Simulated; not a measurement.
# Os: varying the input

The task: vary one input for Os at random, run each variation, and where one fails, undo its changes one group at a time.

This is Os in the fcc structure; at room conditions it is hcp.

Program: an electronic-structure code. Level of theory: DFT PBE, scalar-relativistic, plane waves, PAW for the reference; the trials change it, as their inputs show. These are calculated values, not measurements.

14 further runs of the same task are left out: 2 for a known fault of the program, 4 that didn't finish, 8 set aside as unsound or not needed.

## Step 1: The starting structure

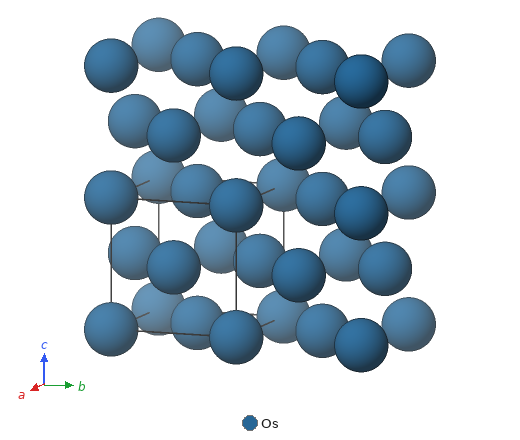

The starting structure, seen slightly off an axis (osmium blue). 1×2×2 cells are drawn. Atoms on the faces are drawn again on the opposite ones. The cell drawn here is the conventional one.

Coordinates:

```
Os
1.0
     0.00000    1.92204    1.92204
     1.92204    0.00000    1.92204
     1.92204    1.92204    0.00000
Os
1
Direct
  0.00000 0.00000 0.00000
```

Source of the structure: the Materials Project (structure only). It is taken as it stands there.

## Step 2: The reference input

input.yaml

```yaml
crystal:
  lattice:
    - [0.0, 1.9220413878, 1.9220413878]
    - [1.9220413878, 0.0, 1.9220413878]
    - [1.9220413878, 1.9220413878, 0.0]
  atoms:
    - { symbol: Os, position: [0.0, 0.0, 0.0] }
basis:
  ecutwfc: 420
kpoints:
  mp_grid: { grid: [10, 10, 10] }
hamiltonian:
  xc: pbe
scf:
  occupations: { method: gaussian, width: 0.1 }
output:
  forces: true
  stress: true
  eigenvalues: true
```

It was run beforehand and gave: -11384.3675 eV/atom at zero smearing, pressure 4.27 GPa, largest force 0.000 eV/Å, no gap on the mesh, in 6 SCF cycles and 1.3 s.

The inputs are trials, many of them unsound on purpose. Their numbers show the effect of the settings and aren't properties of the material. Energies are extrapolated to zero smearing. Many trials also carry a cap on SCF cycles, which stays when other changes are undone.

## Step 3: Trial 1

Edit input.yaml of step 2 so:

```diff
@@ -7,2 +7,3 @@
     - { symbol: Os, position: [0.0, 0.0, 0.0] }
+  symmetry: { detect: false }
 basis:
@@ -14,3 +15,5 @@
 scf:
-  occupations: { method: gaussian, width: 0.1 }
+  occupations: { method: tetrahedron }
+  algorithm: density_mixing
+  max_iter: 81
 output:
```

Launch:

```bash
> dft run input.yaml --threads 1 --pin off --max-ram 1331MiB --backend cpu --events-out ev --progress --plain --runs-dir out
```

Log (excerpt; [...] marks lines left out):

```text
Warning: output.forces, output.stress, relax.cell or npt_langevin: where a Kohn–Sham band that disperses or a degenerate level is filled in part under the method tetrahedron, the forces or the stress that this run publishes need not agree with its energy (scf.occupations.method in the [...]
Warning: RAYON_NUM_THREADS=1 ignored (pool sized by the plan → 1); use --threads N
[...]
Pseudopotentials: kind: paw
Pseudopotential: Os, paw, valence charge 16, recommended cutoff 420 eV (normal), Os.paw
Functional definition: PBE
[...]
Crystal: 1 atoms, lattice volume = 14.201 Å³
Basis set: ecut = 420 eV, 283 PW (Γ), exchange–correlation on 40×40×40 points (8 copies of the dense FFT grid, shifted against one another)
Bands: 12, of which v1, the nominal top of the filled ones, is band 8 counted from 1 (7 counted from 0)
Symmetry: 1 space group operations
k-points: 504 of 1000 (time reversal used)
[...]
SCF iter   1: F=—  HF=-11384.393885 eV  |F-HF|=—  |Δ(HF+E_count)|=         —  Δρ=4.48e-3  dr2=4.04e-4  ethr=1.77e-3  ⟨swp⟩=5.6  Hψ=31928  notcnv=0
[...]
SCF iter   5: F=-11384.394314 eV  HF=-11384.394314 eV  |F-HF|=3.50e-8  |Δ(HF+E_count)|=   4.27e-6  Δρ=3.08e-5  dr2=8.47e-8  ethr=6.25e-10  ⟨swp⟩=3.0  Hψ=25322  notcnv=0
[...]
SCF converged after 5 iterations
Stability not checked: this state was not tested for a lower state beside it, because cold or Methfessel-Paxton smearing, or corrected tetrahedra, fill the levels in a way that the test cannot read (fill_not_monotonic; see scf.lower_state_search)
Free energy (F): -11384.394314 eV
[...]
E sigma→0 (E₀):  -11384.394314 eV
Entropy (-TS):   -0.001074 eV (-1.074 meV/atom)
Fermi energy:    25.437490 eV
[...]
--- Forces (eV/Å), atoms counted from 1 ---
  atom   1  Os     0.00000001     0.00000001    -0.00000014
[...]
--- Stress (GPa, compression-positive) ---
        3.999838      -0.000023       0.000010
       -0.000023       3.999844       0.000042
        0.000010       0.000042       3.999823
  P = ⅓ Tr σ = 3.9998 GPa (39.998 kbar)
--- Band table (eV; the first three rows and the last of 504) ---
  k-point 0: bands = ["-61.0183", "-19.9276", "-19.9276", "-19.9276", "14.7313", "22.4920", "22.4920", "22.4920", "25.4899", "25.4899", "38.7801", "44.4203"]
[...]
```

Run time: 11 s. Hardware: 1 thread of an x86-64 CPU, shared host; peak memory 0.39 GiB.

The run converges in 5 SCF iterations on 504 irreducible k-points: energy 26.8 meV per atom below the reference, pressure 4.00 GPa, no gap on the mesh. It warns that forces and stress under tetrahedra may miss the energy's slope.

## Step 4: Trial 2

Edit input.yaml of step 2 so:

```diff
@@ -7,8 +7,10 @@
     - { symbol: Os, position: [0.0, 0.0, 0.0] }
+  symmetry: { detect: true }
 basis:
-  ecutwfc: 420
+  ecutwfc: 160
 kpoints:
   mp_grid: { grid: [10, 10, 10] }
+  band_path: { path: [[0, 0, 0], [0.5, 0, 0], [0.5, 0.5, 0.5]], npoints: 8 }
 hamiltonian:
-  xc: pbe
+  xc: r2scan
 scf:
```

Launch:

```bash
> dft run input.yaml --threads 1 --pin off --max-ram 1331MiB --backend cpu --events-out ev --progress --plain --runs-dir out
```

Log (excerpt; [...] marks lines left out):

```text
Warning: basis.ecutwfc = 160 eV is below the records' recommended 500 eV, and the density's cutoff is lower with it unless basis.ecutrho_ratio is high enough to keep the records' density cutoff: compare with a run at a higher cutoff
Warning: RAYON_NUM_THREADS=1 ignored (pool sized by the plan → 1); use --threads N
[...]
Pseudopotentials: kind: paw
Pseudopotential: Os, paw, valence charge 16, recommended cutoff 500 eV (meta_gga), Os.paw
Functional definition: r2SCAN
[...]
Crystal: 1 atoms, lattice volume = 14.201 Å³
Basis set: ecut = 160 eV, 59 PW (Γ), exchange–correlation on 48×48×48 points (64 copies of the dense FFT grid, shifted against one another)
Bands: 12, of which v1, the nominal top of the filled ones, is band 8 counted from 1 (7 counted from 0)
Symmetry: 48 space group operations
Space group: Fm-3m (ITA 225), of the structure as read, at distance tolerance 2.4e-5 Å
k-points: 47 of 1000
[...]
SCF iter   1: F=—  HF=-11375.681463 eV  |F-HF|=—  |Δ(HF+E_count)|=         —  Δρ=2.50e-1  dr2=5.49e0  dr2_τ=3.38e0  ethr=1.77e-3  ⟨swp⟩=4.9  Hψ=2858  notcnv=0
[...]
SCF iter   7: F=-11372.791682 eV  HF=-11372.791682 eV  |F-HF|=6.18e-11  |Δ(HF+E_count)|=  3.58e-10  Δρ=2.17e-6  dr2=3.03e-10  dr2_τ=6.19e-11  ethr=8.86e-11  ⟨swp⟩=1.8  Hψ=1594  notcnv=0
[...]
NSCF: frozen V_eff on 17 k-points
SCF converged after 7 iterations
Free energy (F): -11372.791682 eV
[...]
E sigma→0 (E₀):  -11372.788938 eV
Entropy (-TS):   -0.005487 eV (-5.487 meV/atom)
Fermi energy:    25.633873 eV
[...]
--- Forces (eV/Å), atoms counted from 1 ---
  atom   1  Os    -0.00000000     0.00000000     0.00000000
[...]
--- Stress (GPa, compression-positive) ---
     -110.410790      -0.000000       0.000000
       -0.000000    -110.410790       0.000000
        0.000000      -0.000000    -110.410790
  P = ⅓ Tr σ = -110.4108 GPa (-1104.108 kbar)
--- Band table (eV; the first three rows and the last of 47) ---
  k-point 0: bands = ["-68.5360", "-23.2911", "-23.2911", "-23.2911", "14.2758", "22.4036", "22.4036", "22.4036", "26.5669", "26.5669", "39.7365", "46.0874"]
[...]
```

It took 1.7 s on 1 thread of an x86-64 CPU, shared host; peak memory 0.27 GiB.

The run converges in 7 SCF iterations on 47 irreducible k-points: pressure -110 GPa, no gap on the mesh. It warns that the cutoff lies under the recommended one.

## Step 5: Trial 3

Edit input.yaml of step 2 so:

```diff
@@ -12,5 +12,6 @@
 hamiltonian:
-  xc: pbe
+  xc: rpbe
 scf:
-  occupations: { method: gaussian, width: 0.1 }
+  occupations: { method: cold, width: 0.049 }
+  max_iter: 40
 output:
@@ -19 +20,2 @@
   eigenvalues: true
+  dos: { projected: true }
```

Launch:

```bash
> dft run input.yaml --threads 1 --pin off --max-ram 1331MiB --backend cpu --events-out ev --progress --plain --runs-dir out
```

Log (excerpt; [...] marks lines left out):

```text
[...]
SCF converged after 5 iterations
Stability not checked: this state was not tested for a lower state beside it, because cold or Methfessel-Paxton smearing, or corrected tetrahedra, fill the levels in a way that the test cannot read (fill_not_monotonic; see scf.lower_state_search)
Free energy (F): -11397.529930 eV
[...]
E sigma→0 (E₀):  -11397.529563 eV
Entropy (-TS):   -0.001099 eV (-1.099 meV/atom)
Fermi energy:    25.579160 eV
[...]
--- Forces (eV/Å), atoms counted from 1 ---
  atom   1  Os    -0.00000000     0.00000000     0.00000000
[...]
--- Stress (GPa, compression-positive) ---
        8.237415       0.000000      -0.000000
        0.000000       8.237415      -0.000000
       -0.000000       0.000000       8.237415
  P = ⅓ Tr σ = 8.2374 GPa (82.374 kbar)
--- Band table (eV; the first three rows and the last of 47) ---
  k-point 0: bands = ["-60.9096", "-19.8326", "-19.8326", "-19.8326", "14.8161", "22.5866", "22.5866", "22.5866", "25.5882", "25.5882", "38.8325", "44.5031"]
[...]
```

Wall time 1.5 s (1 thread of an x86-64 CPU, shared host); peak memory 0.28 GiB.

The run converges in 5 SCF iterations on 47 irreducible k-points: pressure 8.24 GPa, no gap on the mesh.

## Step 6: Trial 4

input.yaml

```yaml
crystal:
  lattice:
    - [0.0, 1.8515775574, 1.8515775574]
    - [1.8515775574, 0.0, 1.8515775574]
    - [1.8515775574, 1.8515775574, 0.0]
  atoms:
    - { symbol: Os, position: [0.0, 0.0, 0.0] }
basis:
  ecutrho_ratio: 6
kpoints:
  mp_grid: { grid: [10, 10, 10] }
hamiltonian:
  xc: pw92
scf:
  occupations: { method: gaussian, width: 0.1 }
  max_iter: 300
output:
  forces: true
  stress: true
  eigenvalues: true
```

Launch:

```bash
> dft run input.yaml --threads 1 --pin off --max-ram 1331MiB --backend cpu --events-out ev --progress --plain --runs-dir out
```

Log (excerpt; [...] marks lines left out):

```text
[...]
SCF converged after 6 iterations
Free energy (F): -11118.177634 eV
[...]
E sigma→0 (E₀):  -11118.174064 eV
Entropy (-TS):   -0.007139 eV (-7.139 meV/atom)
Fermi energy:    28.731119 eV
[...]
--- Forces (eV/Å), atoms counted from 1 ---
  atom   1  Os    -0.00000000     0.00000000    -0.00000000
[...]
--- Stress (GPa, compression-positive) ---
       42.856737      -0.000000       0.000000
       -0.000000      42.856737       0.000000
        0.000000      -0.000000      42.856737
  P = ⅓ Tr σ = 42.8567 GPa (428.567 kbar)
--- Band table (eV; the first three rows and the last of 47) ---
  k-point 0: bands = ["-57.9328", "-16.6162", "-16.6162", "-16.6162", "17.0082", "25.1986", "25.1986", "25.1986", "28.7726", "28.7726", "41.8612", "48.0989"]
[...]
```

Wall time 1.3 s (1 thread of an x86-64 CPU, shared host); peak memory 0.27 GiB.

The run converges in 6 SCF iterations on 47 irreducible k-points: pressure 42.86 GPa, no gap on the mesh.

(Part 1 of 2 ends here.)
